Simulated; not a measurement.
# NH3O (triplet): correlated methods under varied settings at distance O1–H3 along a hydrogen transfer = 1.362 Å

What do other methods and options give for NH3O (triplet) at this geometry, and how long do they take?

Method: the settings change from run to run; program: unnamed code, Gaussian basis.

10 further runs of the same task are left out: 9 that didn't finish, 1 set aside as unsound or not needed.

### Step 1. What is computed

The geometry derives from fragments relaxed apart (PBE0/def2-TZVP) and kept rigid, so it is no stationary point. A hydrogen atom is moved between rigid fragments.

5 atoms, charge 0, spin multiplicity 3.

Atoms are counted from 1 here; the program's logs count them from 0.

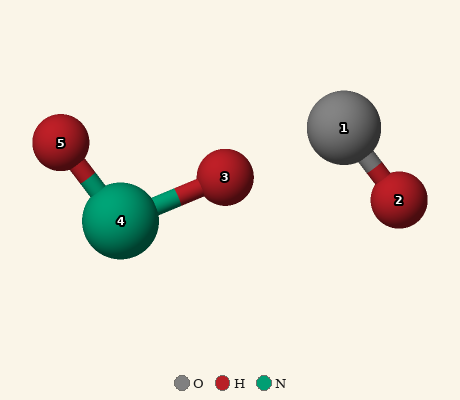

The structure; oxygen grey, hydrogen red, nitrogen teal; atoms are numbered from 1 in the order of the file.

Geometry (Å):

```xyz
5

O    -1.20725    0.00237    0.00000
H    -1.45656    0.92895    0.00000
H     0.15475    0.00237    0.00000
N     1.35575    0.00237    0.00000
H     1.62484   -1.00186    0.00000
```

### Step 2. CCSD(T)/def2-SVP

Contents of in.yaml:

```yaml
crystal:
  periodic: [false, false, false]
  atoms:
    - {symbol: O, position_ang: [-1.207247, 0.002370, 0.000000]}
    - {symbol: H, position_ang: [-1.456556, 0.928945, 0.000000]}
    - {symbol: H, position_ang: [0.154753, 0.002370, 0.000000]}
    - {symbol: N, position_ang: [1.355753, 0.002370, 0.000000]}
    - {symbol: H, position_ang: [1.624835, -1.001857, 0.000000]}
basis:
  gaussian: {orbitals: def2-SVP}
magnetization: {spin_polarized: true, initial_magnetization: 2}
hamiltonian: {xc: {name: PBE}, pseudopotentials: {relativity: scalar}}
correlation: {method: ccsd_t, electrons: valence}
accuracy: high
scf: {lower_state_search: off}
```

Started as:

```sh
dft run in.yaml --threads 1 --pin off --events-out ev --progress --plain --max-ram 2393MiB
```

The log of the run:

```text
Functional definition: PBE
  name "PBE"
  cite "Perdew, Burke & Ernzerhof, Phys. Rev. Lett. 77, 3865 (1996) doi:10.1103/PhysRevLett.77.3865"
  parent pbe
  parameter kappa = 0.804
  parameter beta = 0.06672455060314922
  exchange = pbe_x(kappa = kappa, mu = beta*pi^2/3)
  correlation = pbe_c(beta = beta)
these checks for a lower state are left out or cut short: stability, starts, cluster_reference, orbital_swaps, neighbouring_geometries, increment
879 factors; integrals over basis functions are off by at most 3.5e-9 eV
mean field evaluation 1: about -3572.0296 eV, gradient 3.4e1 eV
mean field evaluation 2: about -3572.0258 eV, gradient 3.4e1 eV
mean field evaluation 4: about -3568.6777 eV, gradient 3.6e1 eV
mean field evaluation 8: about -3576.5586 eV, gradient 3.9e-1 eV
mean field evaluation 16: about -3576.5580 eV, gradient 2.2e-4 eV
mean field -3576.55803611 eV, -131.4360835490 hartree, gradient 1.2e-8 eV, S^2 2.007122; 0 other end points of the search recorded, 0 dependent functions left out
2 core orbitals not correlated: weight in the atoms' cores, before any rotation towards them, 1.000 or more for the frozen orbitals, at most 0.000 for the correlated occupied ones
reference -3560.43182119 eV, -130.8434560813 hartree; 8, 6 occupied and 33, 35 virtual orbitals, 879 factors
second order -9.75997917 eV of doubles, -0.59945968 eV of singles
cycle   1  -10.04429989 eV  change   -5.5e-1 eV  update   6.6e-2
cycle   2  -10.31675429 eV  change   -2.7e-1 eV  update   3.2e-2
cycle   3  -10.47030644 eV  change   -1.5e-1 eV  update   1.7e-2
cycle   4  -10.49330235 eV  change   -2.3e-2 eV  update   1.1e-2
cycle   5  -10.50537593 eV  change   -1.2e-2 eV  update   6.7e-3
cycle   6  -10.51014754 eV  change   -4.8e-3 eV  update   3.6e-3
cycle   7  -10.51409394 eV  change   -3.9e-3 eV  update   1.7e-3
cycle   8  -10.51389986 eV  change    1.9e-4 eV  update   7.6e-4
cycle   9  -10.51431296 eV  change   -4.1e-4 eV  update   4.2e-4
cycle  10  -10.51440342 eV  change   -9.0e-5 eV  update   2.1e-4
cycle  11  -10.51435948 eV  change    4.4e-5 eV  update   1.0e-4
cycle  12  -10.51434680 eV  change    1.3e-5 eV  update   4.3e-5
cycle  13  -10.51431350 eV  change    3.3e-5 eV  update   2.4e-5
cycle  14  -10.51432964 eV  change   -1.6e-5 eV  update   1.2e-5
cycle  15  -10.51432519 eV  change    4.4e-6 eV  update   7.4e-6
cycle  16  -10.51432050 eV  change    4.7e-6 eV  update   3.9e-6
cycle  17  -10.51431903 eV  change    1.5e-6 eV  update   2.4e-6
cycle  18  -10.51431948 eV  change   -4.6e-7 eV  update   1.1e-6
cycle  19  -10.51432022 eV  change   -7.4e-7 eV  update   5.1e-7
cycle  20  -10.51432029 eV  change   -7.3e-8 eV  update   2.5e-7
cycle  21  -10.51432000 eV  change    2.9e-7 eV  update   1.3e-7
cycle  22  -10.51431999 eV  change    1.1e-8 eV  update   7.0e-8
cycle  23  -10.51431997 eV  change    2.5e-8 eV  update   4.2e-8
cycle  24  -10.51431998 eV  change   -1.3e-8 eV  update   3.0e-8
cycle  25  -10.51431992 eV  change    5.5e-8 eV  update   6.8e-8
cycle  26  -10.51431990 eV  change    2.3e-8 eV  update   2.7e-8
cycle  27  -10.51431988 eV  change    1.8e-8 eV  update   1.3e-8
cycle  28  -10.51431987 eV  change    1.2e-8 eV  update   7.7e-9
cycle  29  -10.51431986 eV  change    9.2e-9 eV  update   3.5e-9
cycle  30  -10.51431986 eV  change    2.0e-9 eV  update   1.3e-9
cycle  31  -10.51431986 eV  change   7.7e-10 eV  update  5.7e-10
perturbative correction -0.24919784 eV, -0.0091578516 hartree
WARN: these amplitudes may be one of several solutions (largest doubles amplitude 0.06, level shift 3.96 eV)
Total energy: -3571.19533888 eV, -131.2390080608 hartree
Relativity: scalar
Checks for a lower state left out: stability, starts, cluster_reference, orbital_swaps, neighbouring_geometries, increment
```

Run time: 3.9 s. Hardware: 1 thread of Arm Neoverse V2, shared host.

From the report: ⟨S²⟩ of the determinant 2.007 (pure triplet: 2.00); correlation -10.7635 eV; T1 0.034; largest double amplitude 0.06. The orbitals are Kohn-Sham ones, so correlation energy and T1 don't compare with those on Hartree-Fock orbitals. The report flags that the cluster equations may have other roots.

### Step 3. CCSD on ROHF/def2-SVP

in.yaml: that of step 2 with these lines changed.

```diff
@@ -10,6 +10,5 @@
   gaussian: {orbitals: def2-SVP}
-magnetization: {spin_polarized: true, initial_magnetization: 2}
-hamiltonian: {xc: {name: PBE}, pseudopotentials: {relativity: scalar}}
-correlation: {method: ccsd_t, electrons: valence}
+magnetization: {spin_polarized: false, initial_magnetization: 2}
+correlation: {method: ccsd, electrons: outside_noble_gas}
 accuracy: high
-scf: {lower_state_search: off}
+output: {forces: true}
```

Launched as before.

The log of the run:

```text
Functional definition: HF
  name "HF"
  cite "Fock, Z. Phys. 61, 126 (1930) doi:10.1007/BF01340294"
  parent pbe
  exchange = exact_x
  correlation = 0
879 factors; integrals over basis functions are off by at most 3.5e-9 eV
mean field evaluation 1: about -3555.7692 eV, gradient 3.4e1 eV
mean field evaluation 2: about -3555.7698 eV, gradient 3.4e1 eV
mean field evaluation 4: about -3557.0773 eV, gradient 2.1e1 eV
mean field evaluation 8: about -3558.4509 eV, gradient 1.0e0 eV
mean field evaluation 16: about -3559.0248 eV, gradient 1.8e-2 eV
mean field evaluation 32: about -3558.3363 eV, gradient 4.1e0 eV
mean field evaluation 64: about -3559.0248 eV, gradient 1.3e-3 eV
mean field evaluation 96: about -3558.9528 eV, gradient 3.0e-1 eV
mean field evaluation 128: about -3556.4800 eV, gradient 9.2e0 eV
mean field evaluation 160: about -3552.5912 eV, gradient 9.1e0 eV
mean field evaluation 192: about -3555.5087 eV, gradient 6.2e0 eV
mean field evaluation 224: about -3549.1132 eV, gradient 3.2e1 eV
mean field evaluation 256: about -3556.8083 eV, gradient 9.1e-2 eV
mean field -3559.02484496 eV, -130.7917506585 hartree, gradient 7.1e-8 eV, S^2 2.000000; 8 other end points of the search recorded, 0 dependent functions left out
mean field evaluation 288: about -3556.9329 eV, gradient 6.7e0 eV
mean field evaluation 320: about -3557.3627 eV, gradient 1.2e-1 eV
determinant -3559.02484496 eV, -130.7917506585 hartree, with singles and doubles -3568.90312359 eV, -131.1547707023 hartree
determinant -3558.85349901 eV, -130.7854538112 hartree, with singles and doubles -3568.14671476 eV, -131.1269731909 hartree
determinant -3556.80847876 eV, -130.7103007032 hartree, with singles and doubles -3566.33244593 eV, -131.0603000411 hartree
2 core orbitals not correlated: weight in the atoms' cores, before any rotation towards them, 1.000 or more for the frozen orbitals, at most 0.000 for the correlated occupied ones
reference -3559.02484496 eV, -130.7917506585 hartree; 8, 6 occupied and 33, 35 virtual orbitals, 879 factors
second order -8.61339522 eV of doubles, -0.21748038 eV of singles
cycle   1  -9.88084580 eV  change   -2.6e-3 eV  update   7.2e-3
cycle   2  -9.88847388 eV  change   -7.6e-3 eV  update   5.1e-3
cycle   3  -9.89189332 eV  change   -3.4e-3 eV  update   4.1e-3
cycle   4  -9.89495258 eV  change   -3.1e-3 eV  update   1.8e-3
cycle   5  -9.89951330 eV  change   -4.6e-3 eV  update   9.7e-4
cycle   6  -9.90082645 eV  change   -1.3e-3 eV  update   3.5e-4
cycle   7  -9.90087282 eV  change   -4.6e-5 eV  update   1.4e-4
cycle   8  -9.90081980 eV  change    5.3e-5 eV  update   5.4e-5
cycle   9  -9.90087498 eV  change   -5.5e-5 eV  update   2.2e-5
cycle  10  -9.90089644 eV  change   -2.1e-5 eV  update   9.8e-6
cycle  11  -9.90089593 eV  change    5.1e-7 eV  update   5.9e-6
cycle  12  -9.90089188 eV  change    4.1e-6 eV  update   3.6e-6
cycle  13  -9.90088918 eV  change    2.7e-6 eV  update   1.7e-6
cycle  14  -9.90088988 eV  change   -7.0e-7 eV  update   7.1e-7
cycle  15  -9.90089008 eV  change   -2.0e-7 eV  update   2.8e-7
cycle  16  -9.90089009 eV  change   -7.8e-9 eV  update   1.2e-7
cycle  17  -9.90088996 eV  change    1.2e-7 eV  update   6.5e-8
cycle  18  -9.90088985 eV  change    1.1e-7 eV  update   3.6e-8
cycle  19  -9.90088971 eV  change    1.4e-7 eV  update   8.5e-8
cycle  20  -9.90088969 eV  change    1.8e-8 eV  update   3.0e-8
cycle  21  -9.90088969 eV  change  -8.4e-10 eV  update   1.3e-8
cycle  22  -9.90088970 eV  change   -8.8e-9 eV  update   9.0e-9
cycle  23  -9.90088971 eV  change   -1.2e-8 eV  update   5.5e-9
cycle  24  -9.90088972 eV  change   -8.3e-9 eV  update   3.2e-9
cycle  25  -9.90088972 eV  change   -1.9e-9 eV  update   1.2e-9
cycle  26  -9.90088972 eV  change  -1.0e-10 eV  update  4.5e-10
the calculation of the forces begins
Total energy: -3568.92573468 eV, -131.1556016448 hartree
Atom 0 at    -1.207247     0.002370     0.000000 Å, force     0.714251    -1.126828     0.000000 eV/Å
Atom 1 at    -1.456556     0.928945     0.000000 Å, force     0.210661     0.801373    -0.000000 eV/Å
Atom 2 at     0.154753     0.002370     0.000000 Å, force     0.417029     0.032380    -0.000000 eV/Å
Atom 3 at     1.355753     0.002370     0.000000 Å, force    -0.955166     0.337148     0.000000 eV/Å
Atom 4 at     1.624835    -1.001857     0.000000 Å, force    -0.386775    -0.044073    -0.000000 eV/Å
Dipole moment:     0.011801     0.012444    -0.000000 e Å
```

It took 13 s on 1 thread of Arm Neoverse V2, shared host.

From the report: correlation -9.9009 eV; T1 0.058; largest double amplitude 0.04.

### Step 4. CCSD(T) on UHF/def2-mTZVP

in.yaml: that of step 3 with these lines changed.

```diff
@@ -9,6 +9,5 @@
 basis:
-  gaussian: {orbitals: def2-SVP}
-magnetization: {spin_polarized: false, initial_magnetization: 2}
-correlation: {method: ccsd, electrons: outside_noble_gas}
-accuracy: high
+  gaussian: {orbitals: def2-mTZVP}
+magnetization: {spin_polarized: true, initial_magnetization: 2}
+correlation: {method: ccsd_t, electrons: all}
 output: {forces: true}
```

The command is unchanged.

The log of the run:

```text
Functional definition: HF
  name "HF"
  cite "Fock, Z. Phys. 61, 126 (1930) doi:10.1007/BF01340294"
  parent pbe
  exchange = exact_x
  correlation = 0
474 factors; integrals over basis functions are off by at most 1.2e-3 eV
mean field evaluation 1: about -3560.4267 eV, gradient 2.4e1 eV
mean field evaluation 2: about -3560.4527 eV, gradient 2.4e1 eV
mean field evaluation 4: about -3563.1727 eV, gradient 3.2e0 eV
mean field evaluation 8: about -3563.5695 eV, gradient 8.4e-1 eV
mean field evaluation 16: about -3563.6342 eV, gradient 2.0e-3 eV
mean field evaluation 32: about -3563.6332 eV, gradient 2.1e-1 eV
mean field evaluation 64: about -3562.3501 eV, gradient 2.7e0 eV
mean field evaluation 96: about -3563.1827 eV, gradient 9.8e-1 eV
mean field evaluation 128: about -3561.4813 eV, gradient 5.8e-1 eV
mean field evaluation 160: about -3557.8150 eV, gradient 2.3e-3 eV
mean field evaluation 192: about -3553.1599 eV, gradient 2.9e1 eV
mean field evaluation 224: about -3561.4902 eV, gradient 3.5e-1 eV
mean field evaluation 256: about -3561.5675 eV, gradient 6.7e0 eV
mean field evaluation 288: about -3563.6342 eV, gradient 2.0e-4 eV
mean field evaluation 320: about -3561.4636 eV, gradient 1.2e0 eV
mean field evaluation 352: about -3555.0463 eV, gradient 1.3e1 eV
mean field evaluation 384: about -3562.8918 eV, gradient 2.0e0 eV
mean field evaluation 416: about -3560.7483 eV, gradient 3.3e0 eV
mean field evaluation 448: about -3561.0910 eV, gradient 3.1e-1 eV
mean field -3563.63419027 eV, -130.9611409746 hartree, gradient 2.1e-6 eV, S^2 2.073348; 10 other end points of the search recorded, 0 dependent functions left out
determinant -3563.63419027 eV, -130.9611409746 hartree, with singles and doubles -3574.20893618 eV, -131.3497557189 hartree
determinant -3563.19114056 eV, -130.9448591980 hartree, with singles and doubles -3573.34440014 eV, -131.3179846052 hartree
determinant -3561.49634717 eV, -130.8825766896 hartree, with singles and doubles -3571.72434971 eV, -131.2584488502 hartree
determinant -3561.12859120 eV, -130.8690619071 hartree, with singles and doubles -3571.56650939 eV, -131.2526483252 hartree
reference -3563.63419027 eV, -130.9611409746 hartree; 10, 8 occupied and 42, 44 virtual orbitals, 474 factors
second order -9.64730326 eV of doubles, -0.00000000 eV of singles
cycle   1  -10.61186348 eV  change   -8.9e-1 eV  update   2.0e-2
cycle   2  -10.63643818 eV  change   -2.5e-2 eV  update   8.2e-3
cycle   3  -10.64238463 eV  change   -5.9e-3 eV  update   5.9e-3
cycle   4  -10.65121624 eV  change   -8.8e-3 eV  update   4.2e-3
cycle   5  -10.65697547 eV  change   -5.8e-3 eV  update   2.2e-3
cycle   6  -10.65793154 eV  change   -9.6e-4 eV  update   6.3e-4
cycle   7  -10.65851360 eV  change   -5.8e-4 eV  update   3.2e-4
cycle   8  -10.65850961 eV  change    4.0e-6 eV  update   1.3e-4
cycle   9  -10.65851721 eV  change   -7.6e-6 eV  update   5.6e-5
cycle  10  -10.65851756 eV  change   -3.5e-7 eV  update   2.4e-5
cycle  11  -10.65850364 eV  change    1.4e-5 eV  update   1.2e-5
cycle  12  -10.65850358 eV  change    6.0e-8 eV  update   6.0e-6
cycle  13  -10.65850071 eV  change    2.9e-6 eV  update   3.3e-6
cycle  14  -10.65849929 eV  change    1.4e-6 eV  update   1.7e-6
cycle  15  -10.65849907 eV  change    2.3e-7 eV  update   8.9e-7
cycle  16  -10.65849957 eV  change   -5.0e-7 eV  update   4.1e-7
cycle  17  -10.65850002 eV  change   -4.4e-7 eV  update   2.1e-7
perturbative correction -0.28009526 eV, -0.0102933110 hartree
the calculation of the forces begins
Total energy: -3574.57278555 eV, -131.3631269366 hartree
Atom 0 at    -1.207247     0.002370     0.000000 Å, force     1.071621    -1.516500    -0.000000 eV/Å
Atom 1 at    -1.456556     0.928945     0.000000 Å, force     0.135362     1.120826    -0.000000 eV/Å
Atom 2 at     0.154753     0.002370     0.000000 Å, force    -0.591153     0.306365    -0.000000 eV/Å
Atom 3 at     1.355753     0.002370     0.000000 Å, force    -0.406834     0.206127     0.000000 eV/Å
Atom 4 at     1.624835    -1.001857     0.000000 Å, force    -0.208997    -0.116818    -0.000000 eV/Å
Dipole moment:     0.123776    -0.029299    -0.000000 e Å
```

It took 18 s on 1 thread of Arm Neoverse V2, shared host; peak memory 0.25 GiB.

From the report: ⟨S²⟩ of the determinant 2.073 (pure triplet: 2.00); correlation -10.9386 eV; T1 0.035; largest double amplitude 0.05.

### Step 5. The runs in one table

 † marks a result that the program doubts.

```
                                               level         correlated  functions  energy (eV)   time
CCSD(T)/def2-SVP (on PBE orbitals, relativity set) †            valence         43   -3571.1953  3.9 s
                               CCSD on ROHF/def2-SVP  outside noble gas         43   -3568.9257   13 s
                           CCSD(T) on UHF/def2-mTZVP                all         52   -3574.5728   18 s
```

### Step 6. Summary of results

```
quantity                                                        value
    runs                                                            3
quickest  CCSD(T)/def2-SVP (on PBE orbitals, relativity set) †, 3.9 s
 slowest                              CCSD(T) on UHF/def2-mTZVP, 18 s
```

Total energies in different bases, with other cores or another treatment of relativity can't be set against each other. CCSD(T) on UHF/def2-mTZVP took 5 times as long as CCSD(T)/def2-SVP (on PBE orbitals, relativity set) †; the jobs differ in more than the method.
